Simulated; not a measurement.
**NO3−: inputs that go wrong**

Aim: try 3 inputs for NO3− as typed, read how each ends, and find what has to change.

Computed with an electronic-structure code, Gaussian basis. Level: the settings change from run to run.

**What is known from experiment.**

Infrared spectroscopy of nitrate enclosed in a cationic sodium tert-butoxide cage, [Na₁₃(OtBu)₁₂]⁺, gives the antisymmetric stretch at 1401 cm⁻¹ and the out-of-plane bend at 834 cm⁻¹ [2]. With ¹⁵N these bands move down to 1369 and 815 cm⁻¹, which confirms their origin [2]. The shifts of 32 and 19 cm⁻¹ test the calculated motion of nitrogen in each mode.

Infrared spectra of UV-photolysed ices, NH₃/O₂ and a water-poor H₂O/CO₂/NH₃/O₂ mixture, show two strong nitrate bands at 1385 and 1335 cm⁻¹ once heating to 160 K has driven off the ammonia; they almost vanish in water-dominated ices [1]. In the free, trigonal planar ion the antisymmetric stretch is doubly degenerate, so the pair probably reflects a degeneracy lifted by the surroundings. A calculation on the isolated ion gives one frequency here, not two.

Raman spectroscopy of the caged ion places the symmetric stretch at 1076 cm⁻¹, unchanged by ¹⁵N [2], as expected for a mode in which nitrogen stays at rest.

All these are observed fundamentals of an ion in contact with its neighbours. Anharmonicity puts the harmonic frequencies of the stretches higher, by roughly 1 to 3%.

Sources

[1] "Origin of the 6.85 micron band near young stellar objects: The ammonium ion (NH4+) revisited" (2002, arXiv:astro-ph/0212230)
[2] "Endohedral Mixed Aggregates: Sodium Alkoxide Cages with Organic or Inorganic Central Anions and Variable Hull" (2021, doi:10.1002/chem.202100912)

The runs below aren't set against these values.

## (1) The relaxed structure

An earlier PBE0-D4 in a triple-zeta def2 set relaxation fixed the geometry.

4 atoms, charge -1, spin multiplicity 1.

Atoms are counted from 1 here; the program's logs count them from 0.

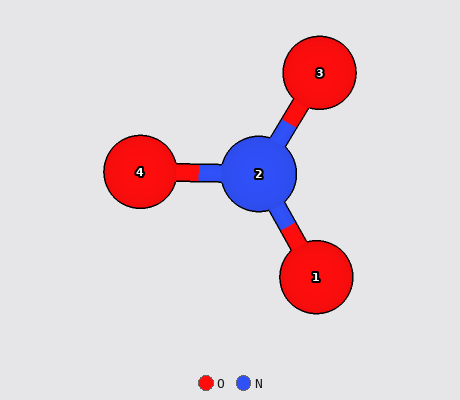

The geometry (oxygen red, nitrogen blue); atoms are numbered from 1 in the order of the file.

## (2) Try 1

in.yaml

```yaml
crystal:
  periodic: [true, true, true]
  atoms:
    - {symbol: O, position_ang: [0.296511, 0.524031, 1.091525]}
    - {symbol: N, position_ang: [0.000007, 0.000005, -0.000004]}
    - {symbol: O, position_ang: [0.470435, -1.113351, -0.305113]}
    - {symbol: O, position_ang: [-0.766943, 0.589326, -0.786418]}
basis:
  gaussian: {orbitals: x2c-TZVPPall}
total_charge: -1
hamiltonian: {xc: {name: r2SCANh}, dispersion: d3bj}
output: {forces: true}
```

Launch:

```console
> dft run in.yaml --threads 4 --pin off --events-out ev --progress --plain --max-ram 10444MiB
```

What it wrote:

```text
Error: YAML parse error: error: line 2 column 3: crystal: missing field `lattice` (a structure is typed as `lattice` and `atoms`, a molecule's as `atoms` in Å alone, or read from a run's directory, `checkpoint`)
 --> <input>:2:3
  |
1 | crystal:
2 |   periodic: [true, true, true]
  |   ^ crystal: missing field `lattice` (a structure is typed as `lattice` and `atoms`, a molecule's as `atoms` in Å alone, or read from a run's directory, `checkpoint`)
3 |   atoms:
4 |     - {symbol: O, position_ang: [0.296511, 0.524031, 1.091525]}
  |
```

Run time: 0.05 s. Hardware: 4 threads of Arm Neoverse V1, shared host.

Diagnosis: The program refused the input. The molecule is marked periodic without a cell. Cure: set periodic to false, or give a lattice.

## (3) Try 2

in.yaml

```yaml
crystal:
  periodic: [false, false, false]
  atoms:
    - {symbol: O, position_ang: [0.296511, 0.524031, 1.091525]}
    - {symbol: N, position_ang: [0.000007, 0.000005, -0.000004]}
    - {symbol: O, position_ang: [-0.716943, 0.889326, -0.736418]}
    - {symbol: O, position_ang: [-0.766943, 0.589326, -0.786418]}
basis:
  gaussian: {orbitals: 6-31G}
total_charge: -1
hamiltonian: {xc: {name: wB97X-V}}
```

Same command.

What it wrote (excerpt; [...] marks lines left out):

```text
Functional definition: wB97X-V
  name "wB97X-V"
  cite "Mardirossian & Head-Gordon, Phys. Chem. Chem. Phys. 16, 9904 (2014) doi:10.1039/C3CP54374A"
  cite "Becke, J. Chem. Phys. 107, 8554 (1997) doi:10.1063/1.475007"
  cite "Vydrov & Van Voorhis, J. Chem. Phys. 133, 244103 (2010) doi:10.1063/1.3521275"
[...]
      + integral(e_c_pw_opposite_spin*poly(b97_u_opposite, cos0, cos1)) + vv10(b, c)
375 factors; integrals over basis functions are off by at most 8.5e-5 eV
153 factors; integrals over basis functions are off by at most 1.6e-6 eV
[...]
a density is far from that of the atoms, so the factors are made again for it
445 factors; integrals over basis functions are off by at most 4.9e-5 eV
154 factors; integrals over basis functions are off by at most 1.1e-6 eV
[...]
mean field -6874.06753079 eV, -252.6173223461 hartree, gradient 2.1e-5 eV, S^2 0.000000; 0 other end points of the search recorded, 0 dependent functions left out
reference -6874.06753029 eV, -252.6173223277 hartree; 16, 16 occupied and 20, 20 virtual orbitals, 445 factors
Total energy: -6874.06753029 eV, -252.6173223277 hartree
```

Wall time 1.8 s (4 threads of Arm Neoverse V1, shared host).

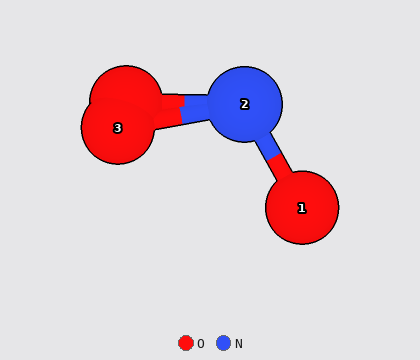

The geometry of this input.

**Diagnosis.** It ended without an error, which proves nothing about the input. One atom was put on top of another. The shortest distance is 0.31 Å (O3–O4), against 1.25 Å in the relaxed molecule. Its energy is no property of the relaxed molecule. To mend it, restore the atom's position.

## (4) Try 3

in.yaml

```yaml
crystal:
  periodic: [false, false, false]
  atoms:
    - {symbol: O, position_ang: [0.684940, 1.210512, 2.521422]}
    - {symbol: N, position_ang: [0.000016, 0.000012, -0.000010]}
    - {symbol: O, position_ang: [1.086705, -2.571842, -0.704811]}
    - {symbol: O, position_ang: [-1.771638, 1.361343, -1.816625]}
basis:
  gaussian: {orbitals: 6-31G, fitting: {mean_field: def2-universal-jkfit}}
total_charge: -1
hamiltonian: {xc: {name: wB97M-V}, pseudopotentials: {relativity: scalar}}
output: {forces: true}
```

Launched as before.

What it wrote (excerpt; [...] marks lines left out):

```text
Functional definition: wB97M-V
  name "wB97M-V"
  cite "Mardirossian & Head-Gordon, J. Chem. Phys. 144, 214110 (2016) doi:10.1063/1.4952647"
  cite "Becke, J. Chem. Phys. 107, 8554 (1997) doi:10.1063/1.475007"
  cite "Vydrov & Van Voorhis, J. Chem. Phys. 133, 244103 (2010) doi:10.1063/1.3521275"
  # Of w^i u^j: cxij and so on, Table III.
[...]
  gx(w, u) = 1 - cx + cx01*u + cx10*w
  gss(w, u) = css00 + css04*u^4 + css10*w + css20*w^2 + css43*w^4*u^3
  gos(w, u) = cos00 + cos10*w + (cos20 + cos21*u)*w^2 + (cos60 + cos61*u)*w^6
[...]
      + integral(e_c_pw_mod_opposite_spin*gos(b97_w_opposite, b97_u_opposite)) + vv10(b, c)
308 factors; integrals over basis functions are off by at most 4.6e-3 eV
308 factors; integrals over basis functions are off by at most 3.1e-7 eV
[...]
mean field -7609.21947483 eV, -279.6336579857 hartree, gradient 1.3e-5 eV, S^2 0.000000; 4 other end points of the search recorded, 0 dependent functions left out
[...]
reference -7609.21949388 eV, -279.6336586859 hartree; 16, 16 occupied and 20, 20 virtual orbitals, 308 factors
Total energy: -7609.21949388 eV, -279.6336586859 hartree
Relativity: scalar
Atom 0 at     0.684940     1.210512     2.521422 Å, force    -0.311964    -0.551350    -1.148447 eV/Å
Atom 1 at     0.000016     0.000012    -0.000010 Å, force     0.000007     0.000038     0.000117 eV/Å
Atom 2 at     1.086705    -2.571842    -0.704811 Å, force    -0.494973     1.171388     0.320964 eV/Å
Atom 3 at    -1.771638     1.361343    -1.816625 Å, force     0.806930    -0.620076     0.827367 eV/Å
Dipole moment:    -0.000001    -0.000002    -0.000005 e Å
```

Wall time 1.6 s (4 threads of Arm Neoverse V1, shared host).

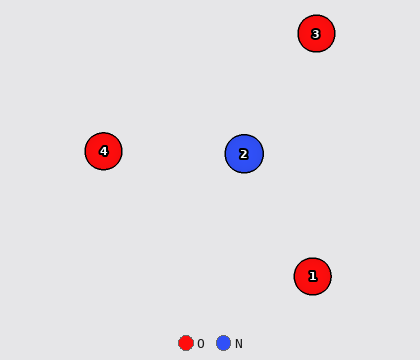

The geometry of this input.

Diagnosis: It ended without an error, which proves nothing about the input. The geometry is stretched to more than twice its size. The shortest distance is 2.88 Å (O1–N2), against 1.25 Å in the relaxed molecule. Its coordinates are also moved off the relaxed structure. Its energy is no property of the relaxed molecule. To mend it, use the relaxed coordinates.

## (5) How the tries ended

```csv
try,level,ended,cause,time
1,r2SCANh/x2c-TZVPPall,refused,the molecule is marked periodic without a cell,0.05 s
2,wB97X-V/6-31G,converged,one atom was put on top of another,1.8 s
3,wB97M-V/6-31G,converged,the geometry is stretched to more than twice its size,1.6 s
```

1 refused, 2 converged. A refusal costs next to no computing time. The dangerous case is the input that converges on a wrong geometry, charge, spin, basis or grid: often only a look at the input shows it.
